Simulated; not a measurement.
# Ti on the Mg site in MgF₂: how the atoms around it move

Ti on the Mg site in MgF₂, a crystal with space group P4₂/mnm: charge state −1, in a supercell of 72 atoms whose total spin moment was set to 3 μB. The atoms were relaxed with PBEsol.

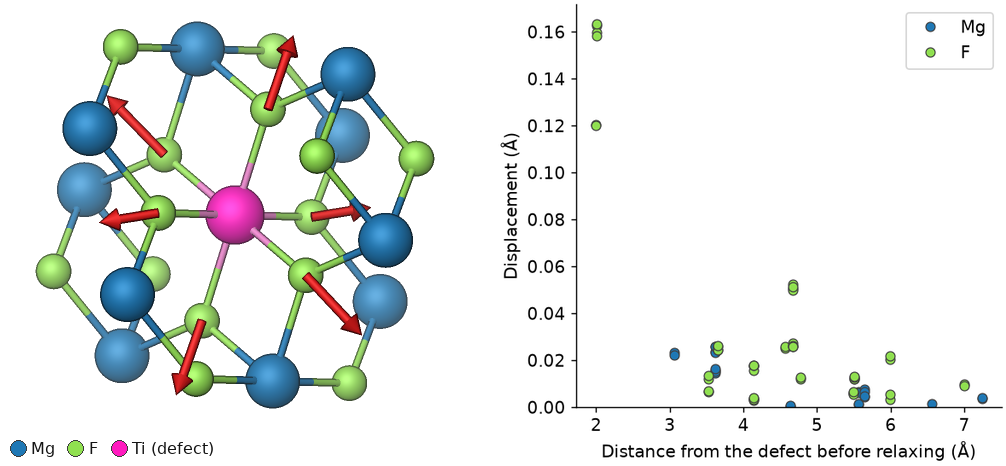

Left: the surroundings of the defect before relaxing, with arrows 9 times as long as the displacements. Right: how far each other atom moves.

The nearest neighbours of the Ti atom are six F. Their distance from it grows from 2.00 to 2.13 Å on average. The largest displacement of another atom is 0.16 Å; beyond 4.6 Å, half the shortest distance between a defect and its periodic image, no atom moves by more than 0.06 Å.

The run (relaxation of atoms, PBEsol, spin-polarised, Mg23TiF48, 72 atoms, charge -1, k-mesh 1×1×1, cutoff 420 eV) took 4 min on 4 threads of Arm Neoverse V2, shared host.
